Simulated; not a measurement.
# The hydrogen interstitial H_i (bond centre, by C) in SiC (P6_3mc) at charge −1

Wanted: the geometry of H_i (bond centre, by C) at charge −1 in SiC (P6_3mc), and the states that it brings. We take a cell of 108 host atoms with 1 H put in.

Main program and level: unnamed code; plane-wave PAW DFT, r2SCAN; relaxation and single points of a defect supercell at fixed charge in a uniform background.

### 1. The starting structure

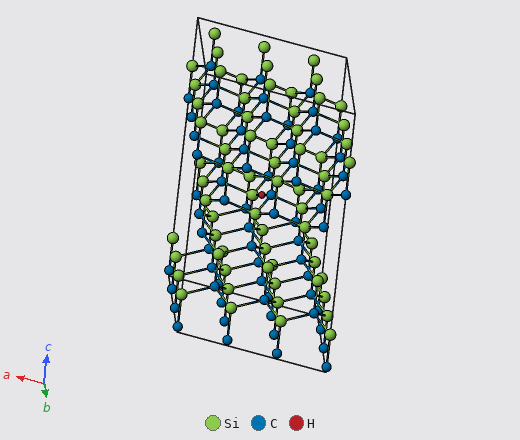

The cell as given, from a free direction (silicon green, carbon blue, hydrogen red). Some periodic images of atoms are drawn too.

The cell holds 109 atoms: 54 Si, 54 C and 1 H. Cell: a = 9.236 Å, b = 9.236 Å, c = 15.108 Å, α = 90.0°, β = 90.0°, γ = 120.0°. It derives from SiC (space group P6_3mc). Nearest the centre at fractional (0.611, 0.389, 0.521): H109 at 0.00 Å, C59 at 0.94 Å, Si89 at 0.94 Å, Si53 at 2.37 Å, Si101 at 2.37 Å, C47 at 2.37 Å, C95 at 2.37 Å, Si51 at 2.38 Å. The cell carries charge −1.

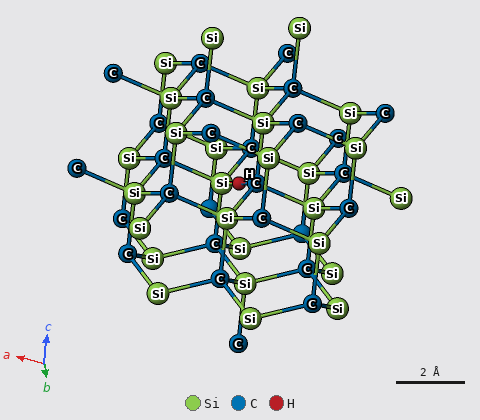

The atoms within 5 Å of the centre.

Screening for the image-charge correction: ε∞ = (7.09, 7.09, 7.35), ε0 = (10.43, 10.43, 10.95), computed on the host (DFPT, PBEsol, on the r2SCAN cell), and a cell off the functional's own equilibrium shifts the ionic part.

The cell's shortest repeat is 9.2 Å.

The run is spin-polarised, with the moment locked to 2 μB.

### 2. Relaxing the atoms, r2SCAN

Each atom starts 0.05 Å or so off its site in a random direction: a symmetric start keeps its symmetry, and would miss off-centre moves and Jahn–Teller distortions. Forces are taken at one point at (¼, ¼, ¼). The cell holds 1 electron more than the neutral one, with a uniform background that keeps it neutral on the whole. The moment is locked at 2 μB to get this spin state; other moments, where tried, are runs of their own.

Input file qm1_M2.relax/input.yaml:

```yaml
crystal:
  lattice:
    - [9.23599493, 0.0, 0.0]
    - [-4.61799746, 7.99860624, 0.0]
    - [0.0, 0.0, 15.1078644]
  atoms:
    - { symbol: Si, position: [0.11111111, 0.22222222, 0.8329854] }
    - { symbol: Si, position: [0.22222222, 0.11111111, 0.3329854] }
    - { symbol: Si, position: [0.22222222, 0.11111111, 0.66650102] }
[... 1 atom line left out ...]
    - { symbol: Si, position: [0.0, 0.0, 0.49972248] }
[... 5 atom lines left out ...]
    - { symbol: C, position: [0.22222222, 0.11111111, 0.54152848] }
[... 2 atom lines left out ...]
    - { symbol: Si, position: [0.22222222, 0.44444444, 0.3329854] }
    - { symbol: Si, position: [0.22222222, 0.44444444, 0.66650102] }
[... 1 atom line left out ...]
    - { symbol: Si, position: [0.0, 0.33333333, 0.49972248] }
[... 2 atom lines left out ...]
    - { symbol: C, position: [0.0, 0.33333333, 0.37436694] }
[... 2 atom lines left out ...]
    - { symbol: C, position: [0.22222222, 0.44444444, 0.54152848] }
[... 5 atom lines left out ...]
    - { symbol: Si, position: [0.0, 0.66666667, 0.49972248] }
[... 2 atom lines left out ...]
    - { symbol: C, position: [0.0, 0.66666667, 0.37436694] }
[... 2 atom lines left out ...]
    - { symbol: C, position: [0.22222222, 0.77777778, 0.54152848] }
[... 2 atom lines left out ...]
    - { symbol: Si, position: [0.55555556, 0.11111111, 0.3329854] }
    - { symbol: Si, position: [0.55555556, 0.11111111, 0.66650102] }
[... 1 atom line left out ...]
    - { symbol: Si, position: [0.33333333, 0.0, 0.49972248] }
[... 2 atom lines left out ...]
    - { symbol: C, position: [0.33333333, 0.0, 0.37436694] }
    - { symbol: C, position: [0.44444444, 0.22222222, 0.70799668] }
[... 1 atom line left out ...]
    - { symbol: C, position: [0.55555556, 0.11111111, 0.54152848] }
[... 2 atom lines left out ...]
    - { symbol: Si, position: [0.55555556, 0.44444444, 0.3329854] }
    - { symbol: Si, position: [0.55555556, 0.44444444, 0.66650102] }
[... 1 atom line left out ...]
    - { symbol: Si, position: [0.33333333, 0.33333333, 0.49972248] }
[... 2 atom lines left out ...]
    - { symbol: C, position: [0.33333333, 0.33333333, 0.37436694] }
    - { symbol: C, position: [0.44444444, 0.55555556, 0.70799668] }
    - { symbol: C, position: [0.55555556, 0.44444444, 0.20799668] }
    - { symbol: C, position: [0.55555556, 0.44444444, 0.54152848] }
[... 2 atom lines left out ...]
    - { symbol: Si, position: [0.55555556, 0.77777778, 0.3329854] }
    - { symbol: Si, position: [0.55555556, 0.77777778, 0.66650102] }
[... 1 atom line left out ...]
    - { symbol: Si, position: [0.33333333, 0.66666667, 0.49972248] }
[... 5 atom lines left out ...]
    - { symbol: C, position: [0.55555556, 0.77777778, 0.54152848] }
[... 5 atom lines left out ...]
    - { symbol: Si, position: [0.66666667, 0.0, 0.49972248] }
[... 2 atom lines left out ...]
    - { symbol: C, position: [0.66666667, 0.0, 0.37436694] }
    - { symbol: C, position: [0.77777778, 0.22222222, 0.70799668] }
[... 1 atom line left out ...]
    - { symbol: C, position: [0.88888889, 0.11111111, 0.54152848] }
[... 2 atom lines left out ...]
    - { symbol: Si, position: [0.88888889, 0.44444444, 0.3329854] }
    - { symbol: Si, position: [0.88888889, 0.44444444, 0.66650102] }
[... 1 atom line left out ...]
    - { symbol: Si, position: [0.66666667, 0.33333333, 0.49972248] }
[... 2 atom lines left out ...]
    - { symbol: C, position: [0.66666667, 0.33333333, 0.37436694] }
    - { symbol: C, position: [0.77777778, 0.55555556, 0.70799668] }
[... 1 atom line left out ...]
    - { symbol: C, position: [0.88888889, 0.44444444, 0.54152848] }
[... 2 atom lines left out ...]
    - { symbol: Si, position: [0.88888889, 0.77777778, 0.3329854] }
    - { symbol: Si, position: [0.88888889, 0.77777778, 0.66650102] }
[... 1 atom line left out ...]
    - { symbol: Si, position: [0.66666667, 0.66666667, 0.49972248] }
[... 2 atom lines left out ...]
    - { symbol: C, position: [0.66666667, 0.66666667, 0.37436694] }
[... 2 atom lines left out ...]
    - { symbol: C, position: [0.88888889, 0.77777778, 0.54152848] }
[... 1 atom line left out ...]
    - { symbol: H, position: [0.611111, 0.388889, 0.520626] }
  host:
    repeats: [3, 3, 1]
    atoms:
      - { symbol: Si, position: [0.33333333, 0.66666667, 0.8329854] }
      - { symbol: Si, position: [0.66666667, 0.33333333, 0.3329854] }
      # ... 10 more atoms of the perfect host
total_charge: -1
basis:
  ecutwfc: 500
  xc_grid: 2
hamiltonian:
  xc: r2scan
  pseudopotentials: { kind: paw, paw: { folder: soft_1 } }
kpoints:
  mp_grid: { grid: [1, 1, 1], shift: [0.25, 0.25, 0.25] }
magnetization:
  spin_polarized: true
  initial_magnetization: 2
  spin_locking: { lock_magnetization: hard }
scf:
  occupations: { method: fixed }
  max_iter: 80
output:
  forces: true
  charged_corrections:
    epsilon: [7.09, 7.09, 7.35]
    static_epsilon: [10.43, 10.43, 10.95]
    defect_position: [0.611111, 0.388889, 0.520626]
relax:
  f_tol: 0.02
  max_steps: 80
  random_displacement: { amplitude: 0.05, seed: 5580 }
checkpoint:
  write: "../qm1_M2.relax.run"
  compress: false
  write_wavefunctions: true
  write_every: 100000
```

Command:

```sh
> dft run input.yaml --threads 8 --pin off --max-ram 15073MiB --backend cpu --events-out ev --progress --plain --runs-dir out
```

Numbers of over 12 decimals in the logs are rounded to 6 here.

The program printed:

```text
[... repeated set-up lines and file paths are left out, and long positions are rounded to six places ...]
Warning: This run holds its total moment fixed (magnetization.spin_locking.lock_magnetization: hard) and mixes its density by anderson or broyden (scf.mixing.algorithm, typed or taken by auto). [...]
Engine: dft, aarch64-unknown-linux-gnu
Pseudopotentials: kind: paw
Pseudopotential: Si, paw, valence charge 4, recommended cutoff 500 eV (meta_gga), soft_1/Si.paw
Pseudopotential: C, paw, valence charge 4, recommended cutoff 500 eV (meta_gga), soft_1/C.paw
Pseudopotential: H, paw, valence charge 1, recommended cutoff 500 eV (meta_gga), soft_1/H.paw
Functional definition: r2SCAN
  parameter k0 = 0.174
  parameter k1 = 0.065
  parameter a1 = 4.9479
  exchange = r2scan_x(k0 = k0, k1 = k1, a1 = a1)
  correlation = r2scan_c
Crystal: 109 atoms, lattice volume = 1116.095 Å³
Basis set: ecut = 500 eV, 28399 PW (Γ), exchange–correlation on 144×144×240 points (8 copies of the dense FFT grid, shifted against one another)
Bands: 327, of which v1, the nominal top of the filled ones, is band 217 counted from 1 (216 counted from 0)
Symmetry: 1 space group operations
k-points: 1
Non-local potential: Si, projectors of the file, l = 0: 2, l = 1: 2, l = 2: 1
Non-local potential: C, projectors of the file, l = 0: 2, l = 1: 2, l = 2: 1
Non-local potential: H, projectors of the file, l = 0: 2, l = 1: 1
PAW form: soft (Blöchl's): semilocal exchange-correlation on the pseudo side does not see the compensation charge
PAW frozen core: Si, regenerated for the run's functional (the file was generated under x = pbe(κ = 0.804, μ = 0.219515), c = pbe(β = 0.066725))
PAW frozen core: C, regenerated for the run's functional (the file was generated under x = pbe(κ = 0.804, μ = 0.219515), c = pbe(β = 0.066725))
PAW one-centre angular grid: Si, 302 points (default); XC on 160 Gauss nodes
PAW one-centre angular grid: C, 302 points (default); XC on 219 of its mesh's 2255 points in the sphere
PAW one-centre angular grid: H, 302 points (default); XC on 160 Gauss nodes
Initial density: superposition of atomic densities (chi_scale 0.1, normalization cell)
Starting moments: Σ|m| = 2 μB on 109 of 109 sites
Initial wavefunctions: pseudopotential atomic-orbital guess
Functional: x = r2scan, c = r2scan; τ floored in thin density (d = 2e-4 eV/Å³)
SCF iter   1: F=—  HF=-48196.904631 eV  |F-HF|=—  |Δ(HF+E_count)|=         —  Δρ=7.22e-2 (↑7.11e-2 ↓7.22e-2)  dr2=2.81e2  dr2_τ=7.48e0  dr2_m=8.43e-3  M=2.000 μB ∫|m|=2.000 μB  β_m=1.20  ethr=3.10e-3  ⟨swp⟩=5.0  Hψ=2224  notcnv=0  defer=212
preconditioner: auto → Resta (q_TF=auto, 2.331 Å⁻¹)  ε∞=3.8  [insulator: Δε(μ)=0.206 eV  Ē_g=13.752 eV  n_scr=244 (ndim 8)  ℏωp=23.1 eV  f_vac=0.000  ε∞_Penn≈3.8]
spin=Collinear: Resta preconditioning applied to the charge; magnetization (m = ρ↑ − ρ↓) channel mixes plain (no charge-response kernel on spin).
SCF iter   2: F=—  HF=-48141.760001 eV  |F-HF|=—  |Δ(HF+E_count)|=    5.51e1  Δρ=4.20e-2 (↑4.19e-2 ↓4.20e-2)  dr2=9.22e1  dr2_τ=3.89e-1  dr2_m=5.78e-4  M=2.000 μB ∫|m|=2.066 μB  β_m=1.20  ethr=3.10e-3  ⟨swp⟩=3.0  Hψ=1117  notcnv=0  defer=216  κ⁻¹=1.0e0(r=1)
SCF iter   3: F=—  HF=-48124.426346 eV  |F-HF|=—  |Δ(HF+E_count)|=    1.73e1  Δρ=1.58e-2 (↑1.58e-2 ↓1.58e-2)  dr2=7.57e0  dr2_τ=3.67e-2  dr2_m=3.40e-4  M=2.000 μB ∫|m|=2.127 μB  β_m=1.20  ethr=3.10e-3  ⟨swp⟩=3.0  Hψ=1005  notcnv=0  defer=214  κ⁻¹=6.2e-2(r=2)
SCF iter   4: F=—  HF=-48125.110021 eV  |F-HF|=—  |Δ(HF+E_count)|=   6.84e-1  Δρ=1.04e-2 (↑1.04e-2 ↓1.04e-2)  dr2=2.70e0  dr2_τ=1.52e-2  dr2_m=1.13e-4  M=2.000 μB ∫|m|=2.116 μB  β_m=1.20  ethr=1.75e-3  ⟨swp⟩=2.5  Hψ=992  notcnv=0  defer=216  κ⁻¹=3.6e-3(r=3)
SCF iter   5: F=—  HF=-48125.540622 eV  |F-HF|=—  |Δ(HF+E_count)|=   4.31e-1  Δρ=1.31e-3 (↑1.31e-3 ↓1.26e-3)  dr2=5.65e-2  dr2_τ=8.36e-4  dr2_m=6.63e-4  M=2.000 μB ∫|m|=2.100 μB  β_m=1.20  ethr=6.22e-4  ⟨swp⟩=2.0  Hψ=881  notcnv=0  defer=216  κ⁻¹=4.2e-4(r=4)
SCF iter   6: F=—  HF=-48125.554259 eV  |F-HF|=—  |Δ(HF+E_count)|=   1.36e-2  Δρ=8.52e-4 (↑8.52e-4 ↓8.45e-4)  dr2=2.71e-2  dr2_τ=1.89e-4  dr2_m=4.86e-5  M=2.000 μB ∫|m|=2.098 μB  β_m=1.20  ethr=1.30e-5  ⟨swp⟩=2.0  Hψ=788  notcnv=0  defer=216  κ⁻¹=3.2e-5(r=5)
SCF iter   7: F=—  HF=-48125.557208 eV  |F-HF|=—  |Δ(HF+E_count)|=   2.95e-3  Δρ=4.50e-4 (↑4.50e-4 ↓3.87e-4)  dr2=2.38e-2  dr2_τ=6.00e-5  dr2_m=1.88e-4  M=2.000 μB ∫|m|=2.098 μB  β_m=1.20  ethr=6.23e-6  ⟨swp⟩=3.0  Hψ=885  notcnv=0  defer=216  κ⁻¹=1.2e-5(r=6)
SCF iter   8: F=—  HF=-48125.557158 eV  |F-HF|=—  |Δ(HF+E_count)|=   4.99e-5  Δρ=2.25e-4 (↑2.15e-4 ↓2.25e-4)  dr2=2.74e-3  dr2_τ=1.32e-5  dr2_m=1.46e-5  M=2.000 μB ∫|m|=2.099 μB  β_m=1.20  ethr=5.48e-6  ⟨swp⟩=3.0  Hψ=881  notcnv=0  defer=216  κ⁻¹=4.2e-6(r=7)
SCF iter   9: F=—  HF=-48125.557089 eV  |F-HF|=—  |Δ(HF+E_count)|=   6.86e-5  Δρ=1.04e-4 (↑1.04e-4 ↓9.66e-5)  dr2=1.50e-3  dr2_τ=1.97e-6  dr2_m=9.89e-6  M=2.000 μB ∫|m|=2.099 μB  β_m=1.20  ethr=6.32e-7  ⟨swp⟩=2.0  Hψ=1088  notcnv=0  defer=216  κ⁻¹=9.8e-7(r=8)
[...]
relax step  11: F+E_penalty+E_count = -48136.71195861 eV  Δ(F+E_penalty+E_count) = -1.124e-4 eV  max|allowed force component| = 8.051e-3 eV/Å  Δτ_max = 0.0024 Å  (7 SCF iters, accepted)
NSCF: frozen V_eff on 1 k-points
the band table was solved once a step of the walk had ended and its energy, with any forces and stress, was formed, with the checks that follow a solve (3390 applications of the Hamiltonian). They found nothing against the state; [...]
iter 1 solved again at ethr=5.34e-12 eV; its pass at ethr=3.10e-3 eV (dr2=2.32e-8 eV) is discarded
SCF iter   1: F=—  HF=-48136.711959 eV  |F-HF|=—  |Δ(HF+E_count)|=         —  Δρ=8.39e-7 (↑8.33e-7 ↓8.39e-7)  dr2=2.32e-8  dr2_τ=1.22e-10  dr2_m=6.35e-11  M=2.000 μB ∫|m|=2.175 μB  β_m=1.20  ethr=5.34e-12  ⟨swp⟩=1.0  Hψ=1822  notcnv=0
SCF iter   2: F=-48136.711959 eV  HF=-48136.711959 eV  |F-HF|=3.59e-9  |Δ(HF+E_count)|=   2.69e-9  Δρ=6.20e-7 (↑6.16e-7 ↓6.20e-7)  dr2=1.11e-8  dr2_τ=6.22e-11  dr2_m=4.66e-12  M=2.000 μB ∫|m|=2.175 μB  ethr=5.34e-12  ⟨swp⟩=2.5  Hψ=1097  notcnv=0
SCF 12 converged in 2 iterations: F = -48136.711959 eV  dr2 = 1.11e-8
NSCF: frozen V_eff on 1 k-points
the band table was solved once a step of the walk had ended and its energy, with any forces and stress, was formed, with the checks that follow a solve (2127 applications of the Hamiltonian). They found nothing against the state; [...]
SCF converged after 2 iterations
Stability not checked: this state was not tested for a lower state beside it, because the mixer in use, unlike msr1, does not test its closes by its own steps (another_mixer; see scf.mixing.algorithm and scf.lower_state_search)
Magnetization: 2.0000 μB (218.0000 up, 216.0000 down)
Absolute magnetization: 2.1806 μB (∫|ρ↑−ρ↓|, with the PAW one-centre terms)
Spin contamination: 0.0064 ħ² per cell (⟨S²⟩ above its minimum at these occupations)
Per-site moments (μB) at R_I (Å): [(0.00173858, 0.775433), (0.00218031, 0.776554), (0.00295131, 0.776915), [... 106 left out ...]
Free energy (F): -48136.711959 eV
Harris-Foulkes:  -48136.711959 eV  (|F-HF|=3.59e-9)
Internal energy: -48136.711959 eV  (E = F + TS)
E sigma→0 (E₀):  -48136.711959 eV
Fermi energy:    12.102921 (↑ 12.161409, ↓ 9.093128) eV
--- Per-component energies (eV) ---
  E_band       = 1374.022485
  E_kinetic    = 7254.648541
  E_local      = -5156.668772  (includes V_loc(G=0)·N_el)
  E_nonlocal   = 2385.770528
  E_hartree    = 1748.347491
  E_xc         = -5502.286547
  E_vxc        = -6397.397039  (∫ρ·V_xc dr)
  E_paw        = -33476.637685  (= ΣΔE_a)
  E_vpaw       = -507.278511  (= ΣTr[D̂ρ^β])
  E_aug_tail   = 0.000705  (compensation charges beyond the density's cutoff)
  E_vtau       = 298.252098  (kinetic-family band-sum trace: ∫τ·v_τ [+ j·A + Jᵃ·Aᵃ] dr)
  E_ewald      = -15384.421042
  E_core_change = -5.465177  (= ΣΔE_core)
  E_smearing   = -0.000000  (= −TS)
  E_closure    = 0.000000  (closes the sum)
  E_deformation_potential = -18.109043  (in the stress; not in F)
  Σ components = -48136.711959   (vs F -48136.711959, Δ=0.00e0)
--- Forces (eV/Å), atoms counted from 1 ---
  atom   1  Si     0.00039295    -0.00172890    -0.00032209
  atom   2  Si     0.00022294    -0.00003147    -0.00084858
  [... 44 atoms left out ...]
  atom  47  C      0.00006900     0.00122679    -0.00053642
  [... 2 atoms left out ...]
  atom  50  Si     0.00006597     0.00028852    -0.00195023
  atom  51  Si    -0.00116911     0.00034992    -0.00132989
  [... 1 atom left out ...]
  atom  53  Si     0.00192882     0.00096773    -0.00005897
  [... 5 atoms left out ...]
  atom  59  C     -0.00357253    -0.00750872    -0.00201908
  [... 29 atoms left out ...]
  atom  89  Si    -0.00346633    -0.00416454    -0.00457180
  [... 2 atoms left out ...]
  atom  92  C     -0.00074619     0.00060015     0.00053076
  [... 2 atoms left out ...]
  atom  95  C      0.00067372     0.00128968     0.00026892
  [... 5 atoms left out ...]
  atom 101  Si    -0.00078360    -0.00063576    -0.00010933
  [... 7 atoms left out ...]
  atom 109  H      0.00667149     0.00805980     0.00194729
  max |Σ_I F_I| component: 7.37e-2 eV/Å
--- Charged-cell corrections in eV (Makov–Payne, q = -1.000 e, ε = [10.430, 10.430, 10.950]) ---
  F (periodic)     = -48136.711959  (uncorrected; the corrections below are reported, never added to it)
  E_corr1          = +0.166523  (monopole, q²α_M/2ε̄L, of the cell on which ε is isotropic)
  F Makov-Payne    = -48136.545436  (F + E_corr1; no measured alignment; for a localised charge, not one spread in a band: unchecked)
  no potential alignment in this run, which stands beside a crystal: run the host's input off dft write-host-input, and read the two finished runs by dft place-levels (neither reads a slab, a wire or a sheet, whose cell leaves a vacuum)
--- Band table (eV) ---
  k-point 0 ↑: bands = ["-6.5146", "-6.2279", "-6.0373", "-5.9931", [... 319 left out ...] "18.1331", "18.1868", "18.2131", "18.2378"]
  k-point 0 ↓: bands = ["-6.4700", "-6.1899", "-5.9921", "-5.9670", [... 319 left out ...] "18.1696", "18.2187", "18.2416", "18.2753"]
--- Relaxed structure (11 steps of the walk, 11 accepted, 0 SCFs on fresh bases) ---
  F+E_penalty+E_count = -48136.71195861 eV   max|allowed force component| = 8.051e-3 eV/Å
  atoms:
    - { symbol: Si, position: [0.112021, 0.222470, 0.833081] }
    - { symbol: Si, position: [0.221141, 0.111573, 0.332608] }
    [... 44 atoms left out ...]
    - { symbol: C, position: [0.551076, 0.104608, 0.543359] }
    [... 2 atoms left out ...]
    - { symbol: Si, position: [0.554656, 0.444479, 0.333633] }
    - { symbol: Si, position: [0.551556, 0.448690, 0.670853] }
    [... 1 atom left out ...]
    - { symbol: Si, position: [0.326764, 0.333973, 0.500058] }
    [... 5 atoms left out ...]
    - { symbol: C, position: [0.540060, 0.459457, 0.548160] }
    [... 29 atoms left out ...]
    - { symbol: Si, position: [0.704561, 0.295135, 0.485005] }
    [... 2 atoms left out ...]
    - { symbol: C, position: [0.667235, 0.331860, 0.370439] }
    [... 2 atoms left out ...]
    - { symbol: C, position: [0.894721, 0.448540, 0.543429] }
    [... 5 atoms left out ...]
    - { symbol: Si, position: [0.665762, 0.672534, 0.500044] }
    [... 7 atoms left out ...]
    - { symbol: H, position: [0.603803, 0.391737, 0.531352] }
```

It took 6.7 min on 8 threads of Arm Neoverse V1, shared host; peak memory 5.4 GiB; 52 min of CPU time.

Relaxation path:

```csv
step,energy less that of the first step (eV),largest force component (eV/Å)
1,0.0000,27.9416
2,-6.7131,13.5494
3,-9.0845,9.2167
4,-10.1428,4.2746
5,-10.8246,1.9393
6,-10.9454,3.2073
7,-11.0854,0.9501
8,-11.1468,0.4322
9,-11.1506,0.1072
10,-11.1547,0.0285
11,-11.1548,0.0081
```

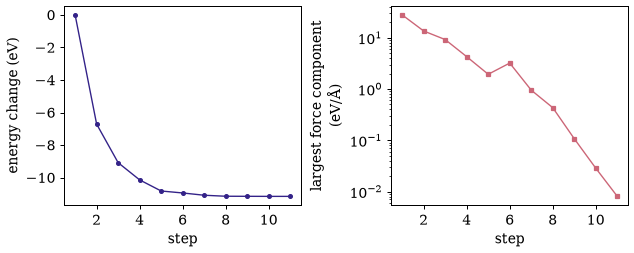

Energy and largest force along the relaxation.

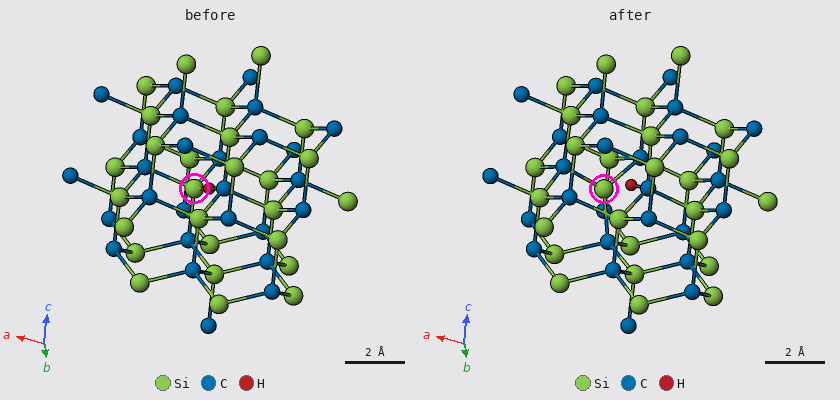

Before and after: the atoms that start within 5 Å of the centre. Si89, which moves most, is ringed if it is among them.

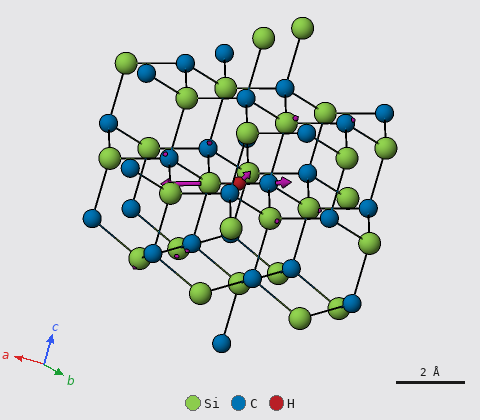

Displacements in the relaxation from the typed sites near the centre, exaggerated, the mean shift taken out; the longest in the cell stands for 0.65 Å.

The atoms that moved most (Å, from the sites as typed, ahead of the random displacement, the mean shift of all atoms taken out):

```csv
atom,dx,dy,dz,length
Si89,0.529,-0.306,-0.223,0.651
C59,-0.210,0.119,0.099,0.261
H109,-0.078,0.022,0.161,0.180
Si51,-0.054,0.033,0.065,0.091
C92,0.015,-0.013,-0.060,0.063
Si53,-0.061,0.004,0.004,0.061
C57,-0.039,0.025,0.039,0.060
C47,-0.009,-0.053,0.027,0.060
```

The largest force component ends at 0.0081 eV/Å, within the tolerance of 0.02 eV/Å. The energy fell by 11.15 eV, counted from the randomly displaced start.

Neighbours of H109 at the end:

```csv
atom,distance (Å)
C59,1.082
Si89,1.727
Si51,2.281
Si53,2.385
Si101,2.407
C47,2.452
C95,2.474
C92,2.624
```

Among the bonds that opened: Si89–C59 1.89 to 2.80 Å.

(Continued in part 2 of 2.)

[Logs are printed without paths, hosts, clocks, repeated set-up lines and the standing remarks that a program may print on its own settings, such as how far it seeks lower states.]

[Hosts, paths, dates, database ids (printed as entryN), source tags and the programs' standing remarks are cut or masked in the printed files.]

[A defect's name tells the site on which it was built; relaxed atoms can leave that site.]

[For some hosts the program warned that the k-mesh of the response run may be too coarse for force constants and the static dielectric constant; such warnings are not shown here.]
